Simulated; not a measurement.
Geometry relaxation, with input and output: InAs (part 1 of 2)

System: InAs (P1, 8 atoms in the cell).
Method: DFT PBEsol, scalar-relativistic, plane waves, PAW, no spin polarisation.

The structure derives from an entry of the Crystallography Open Database. It belongs to a series of runs on one base structure; here: all atoms moved at random, sigma 0.1 A a component, cell strained at random, sigma 0.03; relaxed back.

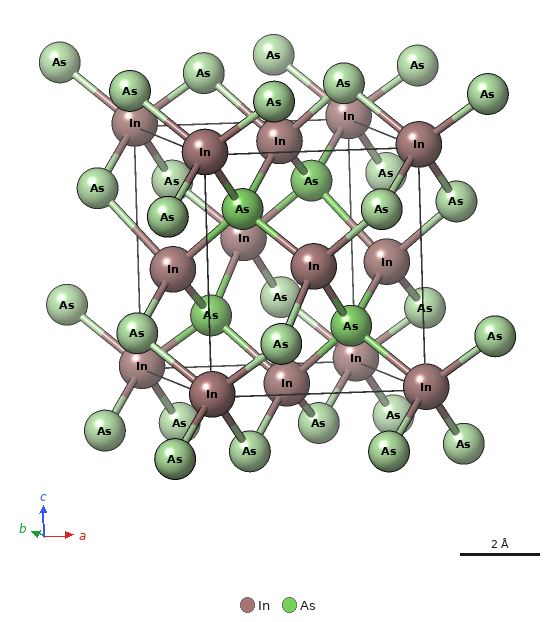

*The input geometry (ball-and-stick view of the cell of the calculation, seen slightly off an axis; neighbours outside the cell are drawn fainter). An atom can appear more than once, as a periodic image.*

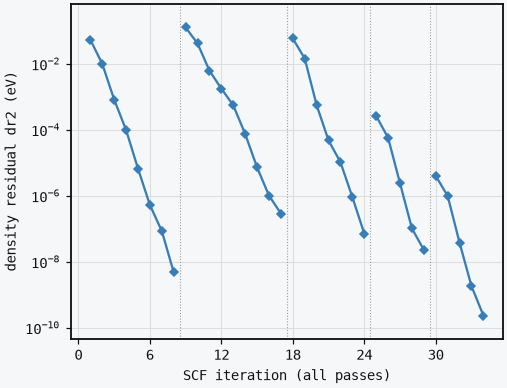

*Convergence of the self-consistent field: density residual dr2 against the SCF iteration. The dotted lines part the SCF passes of the relaxation: geometry steps, rejected trials and re-solves on a re-selected basis.*

The 5 passes take 5 to 9 iterations each, 34 in all.

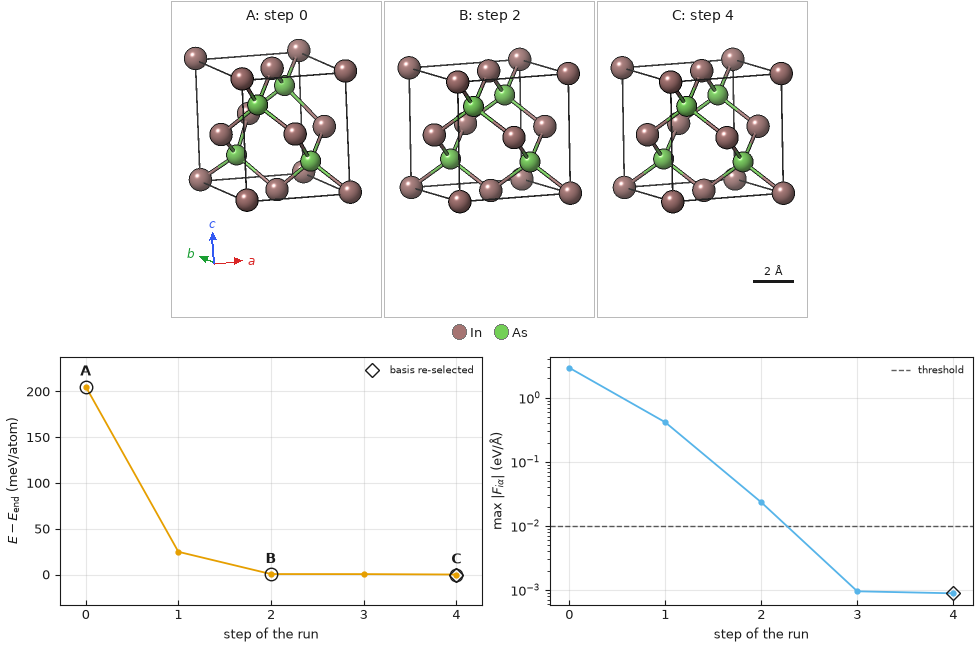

*Frames of the relaxation (ball-and-stick view of the cell of the calculation, seen slightly off an axis) above the curves, on which the letters mark them (the first geometry is step 0 here and step 1 in the log).*

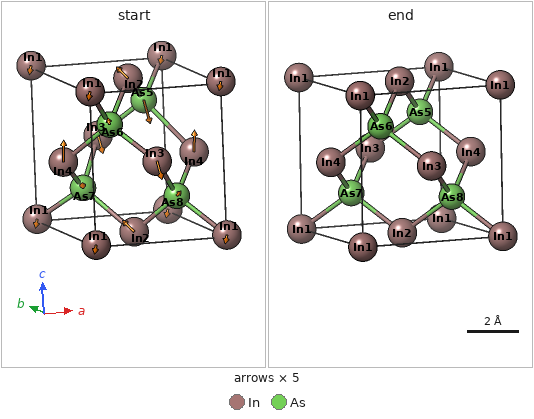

*Before (left) and after (right) the relaxation, at one scale (ball-and-stick view of the cell of the calculation, seen slightly off an axis). The orange arrows give the displacements (without the part carried along by the change of the cell), magnified 5 times.*

The atom that moves furthest relative to the cell is As5 (0.23 Å). Largest moves by element: As 0.23 Å, In 0.19 Å. The volume changes by +6.5 %, with a 5.721 → 6.085 Å (+6.3 %), b 6.064 → 6.088 Å (+0.4 %), c 6.140 → 6.088 Å (−0.8 %), α 84.1° → 90.0°, β 90.2° → 90.0°, γ 88.2° → 90.0°. Among the contacts that change: In2–As5 2.336 → 2.636 Å, In4–As5 2.920 → 2.636 Å, In1–As7 2.384 → 2.636 Å, In2–As8 2.385 → 2.636 Å. Among the angles that change: As5–In4–As6 98.6° → 109.4°, In2–As7–In3 119.0° → 109.6°, In3–As5–In4 100.1° → 109.4°. The space group (tolerance 0.01 Å) goes from P1 (No. 1) to F-43m (No. 216). The energy falls by 205 meV per atom in 3 geometry steps. The largest force component goes from 2.9 to 0.00089 eV/Å. Pressure: 6.64 GPa at the start and 0.00 GPa at the end. A last SCF at the same geometry on a re-selected plane-wave basis shifts the energy by −0.4 meV per atom. (Atoms are counted from 1 in the order of the input.)

The input and output of the run follow.

**Input file**
```yaml
crystal:
  lattice:
    - [5.7207488965, -0.0914034332, 0.0123594334]
    - [0.0914034332, -6.055488604, -0.3136138272]
    - [-0.0123594334, -0.3136138272, -6.1319894122]
  atoms:
    - { symbol: In, position: [0.004997359, 0.0046633236, 0.012095004] }
    - { symbol: In, position: [0.5087499199, 0.4807113438, -0.0141971624] }
    - { symbol: In, position: [0.501606099, 0.0192865927, 0.5226926021] }
    - { symbol: In, position: [0.0008028626, 0.504620001, 0.4692927085] }
    - { symbol: As, position: [0.7368835462, 0.7406692629, 0.7843411793] }
    - { symbol: As, position: [0.2500467221, 0.2439292441, 0.7409032121] }
    - { symbol: As, position: [0.2544993152, 0.757659572, 0.2412385775] }
    - { symbol: As, position: [0.742414176, 0.24846066, 0.2436338789] }
basis:
  ecutwfc: 420
kpoints:
  mp_grid: { grid: [6, 6, 6] }
hamiltonian:
  xc: pbesol
scf:
  occupations: { method: gaussian, width: 0.15 }
output:
  forces: true
  stress: true
  eigenvalues: true
relax:
  adjacent_minimum: "off"
  f_tol: 0.01
  max_steps: 80
  cell: { stress_tol: 0.1 }
```

Command:
```bash
dft run input.yaml --threads 2 --pin off --max-ram 5120MiB --backend cpu --events-out ev --progress --plain --runs-dir out
```

**Output**
```
Engine: dft, aarch64-unknown-linux-gnu
Pseudopotentials: kind: paw
Pseudopotential: In, paw, valence charge 13, recommended cutoff 420 eV (normal), In.paw
Pseudopotential: As, paw, valence charge 15, recommended cutoff 420 eV (normal), As.paw
Functional definition: PBEsol
  exchange = pbesol_x
  correlation = pbesol_c
Crystal: 8 atoms, lattice volume = 211.808 Å³
Basis set: ecut = 420 eV, 4141 PW (Γ), exchange–correlation on 80×90×90 points (8 copies of the dense FFT grid, shifted against one another)
Bands: 68, of which v1, the nominal top of the filled ones, is band 56 counted from 1 (55 counted from 0)
Symmetry: 1 space group operations
Space group: P1 (ITA 1), of the structure as read, at distance tolerance 6.0e-5 Å
k-points: 112 of 216 (time reversal used)
Non-local potential: In, projectors of the file, l = 0: 2, l = 1: 2, l = 2: 2, l = 3: 2
Non-local potential: As, projectors of the file, l = 0: 2, l = 1: 2, l = 2: 3, l = 3: 1
PAW form: soft (Blöchl's): semilocal exchange-correlation on the pseudo side does not see the compensation charge
PAW frozen core: In, regenerated for the run's functional, and the local potential with it (the file was generated under x = pbe(κ = 0.804, μ = 0.2195149727645171), c = pbe(β = 0.06672455060314922))
PAW frozen core: As, regenerated for the run's functional, and the local potential with it (the file was generated under x = pbe(κ = 0.804, μ = 0.2195149727645171), c = pbe(β = 0.06672455060314922))
PAW one-centre angular grid: In, 590 points (default); XC on 64 Gauss nodes
PAW one-centre angular grid: As, 590 points (default); XC on 64 Gauss nodes
Initial density: superposition of atomic densities (neutral atoms: chi_scale 0, normalization atom), corrected by the library's trained network
Initial wavefunctions: pseudopotential atomic-orbital guess
Functional: x = pbesol(κ = 0.804, μ = 0.12345679012345678), c = pbesol(β = 0.046)
SCF iter   1: F=—  HF=-41353.691554 eV  |F-HF|=—  |Δ(HF+E_count)|=         —  Δρ=4.35e-3  dr2=5.36e-2  ethr=1.77e-3  ⟨swp⟩=6.9  Hψ=31300  notcnv=0
preconditioner: auto → Resta (q_TF=auto, 2.453 Å⁻¹)  ε∞=3.4  [insulator: Δε(μ)=0.204 eV  Ē_g=14.063 eV  σ=0.150 eV  W_gap=0.63  n_scr=54 (ndim 8)  ℏωp=21.6 eV  f_vac=0.084  D(μ)=0.08/eV (n_scr^D=0)  ε∞_Penn≈3.4]
SCF iter   2: F=—  HF=-41353.674142 eV  |F-HF|=—  |Δ(HF+E_count)|=   1.74e-2  Δρ=1.77e-3  dr2=1.00e-2  ethr=4.79e-5  ⟨swp⟩=2.6  Hψ=15214  notcnv=0
SCF iter   3: F=—  HF=-41353.671877 eV  |F-HF|=—  |Δ(HF+E_count)|=   2.26e-3  Δρ=4.76e-4  dr2=8.27e-4  ethr=8.95e-6  ⟨swp⟩=2.5  Hψ=9805  notcnv=0
SCF iter   4: F=—  HF=-41353.671980 eV  |F-HF|=—  |Δ(HF+E_count)|=   1.03e-4  Δρ=1.76e-4  dr2=9.88e-5  ethr=7.38e-7  ⟨swp⟩=2.0  Hψ=8676  notcnv=0
SCF iter   5: F=—  HF=-41353.671998 eV  |F-HF|=—  |Δ(HF+E_count)|=   1.84e-5  Δρ=5.01e-5  dr2=6.68e-6  ethr=8.82e-8  ⟨swp⟩=2.0  Hψ=13204  notcnv=0
SCF iter   6: F=—  HF=-41353.672004 eV  |F-HF|=—  |Δ(HF+E_count)|=   5.30e-6  Δρ=1.49e-5  dr2=5.26e-7  ethr=5.97e-9  ⟨swp⟩=2.0  Hψ=12084  notcnv=0
SCF iter   7: F=—  HF=-41353.672004 eV  |F-HF|=—  |Δ(HF+E_count)|=   4.77e-7  Δρ=6.01e-6  dr2=8.52e-8  ethr=8.93e-11  ⟨swp⟩=9.4  Hψ=37767  notcnv=0
SCF iter   8: F=-41353.672004 eV  HF=-41353.672004 eV  |F-HF|=7.54e-9  |Δ(HF+E_count)|=   3.32e-8  Δρ=1.39e-6  dr2=4.79e-9  ethr=7.60e-11  ⟨swp⟩=4.0  Hψ=26401  notcnv=0
SCF 1 converged in 8 iterations: F = -41353.672004 eV  dr2 = 4.79e-9
  greatest PAW one-centre occupation: 0.999 electrons in one spin orbital (limit 2), on the As atom at site 6 (counted from 0), in its partial waves of l = 2
relax step   1: F+E_penalty+E_count = -41353.67200427 eV  Δ(F+E_penalty+E_count) = +0.000e0 eV  max|allowed force component| = 2.937e0 eV/Å  Δτ_max = 0.0000 Å  P = +6.638 GPa  Ω = 211.808 Å³  (8 SCF iters, dr2 threshold 1.00e-7 eV, accepted)
Crystal: 8 atoms, lattice volume = 218.854 Å³
Basis set: ecut = 420 eV, 4273 PW (Γ), exchange–correlation on 80×90×90 points (8 copies of the dense FFT grid, shifted against one another)
Initial density: handed on by an earlier stage of this run
Initial wavefunctions: those handed on with the density
iter 1 solved again at ethr=1.14e-4 eV; its pass at ethr=3.10e-3 eV (dr2=1.27e-1 eV) is discarded
SCF iter   1: F=—  HF=-41355.154065 eV  |F-HF|=—  |Δ(HF+E_count)|=         —  Δρ=8.84e-3  dr2=1.27e-1  ethr=1.14e-4  ⟨swp⟩=1.0  Hψ=42059  notcnv=0
preconditioner: auto → Kerker (q_TF=auto, 2.440 Å⁻¹)  [metal: Δε(μ)=0.138 eV  Ē_g=13.953 eV  σ=0.150 eV  W_gap=0.44  n_scr=56 (ndim 8)  ℏωp=21.3 eV  f_vac=0.084  D(μ)=0.11/eV (n_scr^D=0)]
SCF iter   2: F=—  HF=-41355.125577 eV  |F-HF|=—  |Δ(HF+E_count)|=   2.85e-2  Δρ=4.55e-3  dr2=4.16e-2  ethr=1.13e-4  ⟨swp⟩=2.4  Hψ=10608  notcnv=0
SCF iter   3: F=—  HF=-41355.117850 eV  |F-HF|=—  |Δ(HF+E_count)|=   7.73e-3  Δρ=9.97e-4  dr2=6.20e-3  ethr=3.72e-5  ⟨swp⟩=2.1  Hψ=12788  notcnv=0
SCF iter   4: F=—  HF=-41355.117023 eV  |F-HF|=—  |Δ(HF+E_count)|=   8.28e-4  Δρ=4.34e-4  dr2=1.77e-3  ethr=5.53e-6  ⟨swp⟩=2.0  Hψ=13889  notcnv=0
SCF iter   5: F=—  HF=-41355.116574 eV  |F-HF|=—  |Δ(HF+E_count)|=   4.49e-4  Δρ=2.52e-4  dr2=5.53e-4  ethr=1.58e-6  ⟨swp⟩=2.0  Hψ=13849  notcnv=0
SCF iter   6: F=—  HF=-41355.116508 eV  |F-HF|=—  |Δ(HF+E_count)|=   6.54e-5  Δρ=1.02e-4  dr2=7.48e-5  ethr=4.93e-7  ⟨swp⟩=2.0  Hψ=8820  notcnv=0
SCF iter   7: F=—  HF=-41355.116509 eV  |F-HF|=—  |Δ(HF+E_count)|=   9.52e-7  Δρ=3.78e-5  dr2=7.25e-6  ethr=6.68e-8  ⟨swp⟩=2.0  Hψ=9039  notcnv=0
SCF iter   8: F=—  HF=-41355.116512 eV  |F-HF|=—  |Δ(HF+E_count)|=   2.20e-6  Δρ=1.51e-5  dr2=1.01e-6  ethr=6.48e-9  ⟨swp⟩=2.0  Hψ=13889  notcnv=0
SCF iter   9: F=-41355.116511 eV  HF=-41355.116511 eV  |F-HF|=3.92e-8  |Δ(HF+E_count)|=   2.77e-7  Δρ=7.99e-6  dr2=2.89e-7  ethr=7.14e-10  ⟨swp⟩=6.4  Hψ=33825  notcnv=0
SCF 2 converged in 9 iterations: F = -41355.116511 eV  dr2 = 2.89e-7
relax step   2: F+E_penalty+E_count = -41355.11651131 eV  Δ(F+E_penalty+E_count) = -1.445e0 eV  max|allowed force component| = 4.144e-1 eV/Å  Δτ_max = 0.1947 Å  P = +1.669 GPa  Ω = 218.854 Å³  energy of the carried Pulay correction = -1.484e-3 eV  (9 SCF iters, dr2 threshold 8.00e-7 eV, accepted)
Crystal: 8 atoms, lattice volume = 225.654 Å³
Basis set: ecut = 420 eV, 4385 PW (Γ), exchange–correlation on 80×90×90 points (8 copies of the dense FFT grid, shifted against one another)
iter 1 solved again at ethr=5.24e-5 eV; its pass at ethr=3.10e-3 eV (dr2=5.87e-2 eV) is discarded
SCF iter   1: F=—  HF=-41355.329739 eV  |F-HF|=—  |Δ(HF+E_count)|=         —  Δρ=6.25e-3  dr2=5.87e-2  ethr=5.24e-5  ⟨swp⟩=2.0  Hψ=49317  notcnv=0
preconditioner: auto → Resta (q_TF=auto, 2.428 Å⁻¹)  ε∞=3.3  [insulator: Δε(μ)=0.808 eV  Ē_g=13.837 eV  σ=0.150 eV  W_gap=0.77  n_scr=56 (ndim 8)  ℏωp=21.0 eV  f_vac=0.098  D(μ)=0.15/eV (n_scr^D=0)  ε∞_Penn≈3.3]
SCF iter   2: F=—  HF=-41355.314519 eV  |F-HF|=—  |Δ(HF+E_count)|=   1.52e-2  Δρ=3.05e-3  dr2=1.45e-2  ethr=5.24e-5  ⟨swp⟩=2.0  Hψ=11652  notcnv=0
SCF iter   3: F=—  HF=-41355.311081 eV  |F-HF|=—  |Δ(HF+E_count)|=   3.44e-3  Δρ=5.02e-4  dr2=5.60e-4  ethr=1.30e-5  ⟨swp⟩=2.0  Hψ=12418  notcnv=0
SCF iter   4: F=—  HF=-41355.311060 eV  |F-HF|=—  |Δ(HF+E_count)|=   2.10e-5  Δρ=1.28e-4  dr2=4.74e-5  ethr=5.00e-7  ⟨swp⟩=2.0  Hψ=13889  notcnv=0
SCF iter   5: F=—  HF=-41355.311033 eV  |F-HF|=—  |Δ(HF+E_count)|=   2.66e-5  Δρ=6.28e-5  dr2=1.04e-5  ethr=4.23e-8  ⟨swp⟩=2.0  Hψ=13889  notcnv=0
SCF iter   6: F=—  HF=-41355.311039 eV  |F-HF|=—  |Δ(HF+E_count)|=   5.57e-6  Δρ=1.70e-5  dr2=9.10e-7  ethr=9.27e-9  ⟨swp⟩=2.0  Hψ=13889  notcnv=0
SCF iter   7: F=-41355.311040 eV  HF=-41355.311040 eV  |F-HF|=9.73e-9  |Δ(HF+E_count)|=   9.19e-7  Δρ=4.22e-6  dr2=7.12e-8  ethr=7.14e-10  ⟨swp⟩=7.8  Hψ=35396  notcnv=0
SCF 3 converged in 7 iterations: F = -41355.311040 eV  dr2 = 7.12e-8
  greatest PAW one-centre occupation: 0.999 electrons in one spin orbital (limit 2), on the As atom at site 5 (counted from 0), in its partial waves of l = 2
relax step   3: F+E_penalty+E_count = -41355.31103956 eV  Δ(F+E_penalty+E_count) = -1.945e-1 eV  max|allowed force component| = 2.335e-2 eV/Å  Δτ_max = 0.1244 Å  P = -0.030 GPa  Ω = 225.654 Å³  energy of the carried Pulay correction = -2.870e-3 eV  (7 SCF iters, dr2 threshold 8.00e-7 eV, accepted)
Crystal: 8 atoms, lattice volume = 225.543 Å³
iter 1 solved again at ethr=2.42e-7 eV; its pass at ethr=3.10e-3 eV (dr2=2.71e-4 eV) is discarded
SCF iter   1: F=—  HF=-41355.311622 eV  |F-HF|=—  |Δ(HF+E_count)|=         —  Δρ=4.57e-4  dr2=2.63e-4  ethr=2.42e-7  ⟨swp⟩=3.4  Hψ=38501  notcnv=0
preconditioner: auto → Resta (q_TF=auto, 2.428 Å⁻¹)  ε∞=3.3  [insulator: Δε(μ)=0.832 eV  Ē_g=13.831 eV  σ=0.150 eV  W_gap=0.80  n_scr=56 (ndim 8)  ℏωp=21.0 eV  f_vac=0.093  D(μ)=0.15/eV (n_scr^D=0)  ε∞_Penn≈3.3]
SCF iter   2: F=—  HF=-41355.311547 eV  |F-HF|=—  |Δ(HF+E_count)|=   7.51e-5  Δρ=2.16e-4  dr2=5.72e-5  ethr=2.35e-7  ⟨swp⟩=2.8  Hψ=12111  notcnv=0
SCF iter   3: F=—  HF=-41355.311528 eV  |F-HF|=—  |Δ(HF+E_count)|=   1.93e-5  Δρ=3.76e-5  dr2=2.39e-6  ethr=5.11e-8  ⟨swp⟩=2.3  Hψ=13085  notcnv=0
SCF iter   4: F=—  HF=-41355.311493 eV  |F-HF|=—  |Δ(HF+E_count)|=   3.48e-5  Δρ=6.28e-6  dr2=1.02e-7  ethr=2.13e-9  ⟨swp⟩=2.0  Hψ=13488  notcnv=0
SCF iter   5: F=-41355.311493 eV  HF=-41355.311493 eV  |F-HF|=1.13e-8  |Δ(HF+E_count)|=   3.81e-8  Δρ=2.93e-6  dr2=2.29e-8  ethr=3.04e-11  ⟨swp⟩=7.2  Hψ=37251  notcnv=0
SCF 4 converged in 5 iterations: F = -41355.311493 eV  dr2 = 2.29e-8
  greatest PAW one-centre occupation: 0.999 electrons in one spin orbital (limit 2), on the As atom at site 4 (counted from 0), in its partial waves of l = 2
```

Timing: the PBEsol cell relaxation behind this (8 atoms in its input) took 6.9 min of wall time on 2 threads of Arm Neoverse V2, with a peak memory of 1.4 GiB. The host was shared, and the program was a development build.
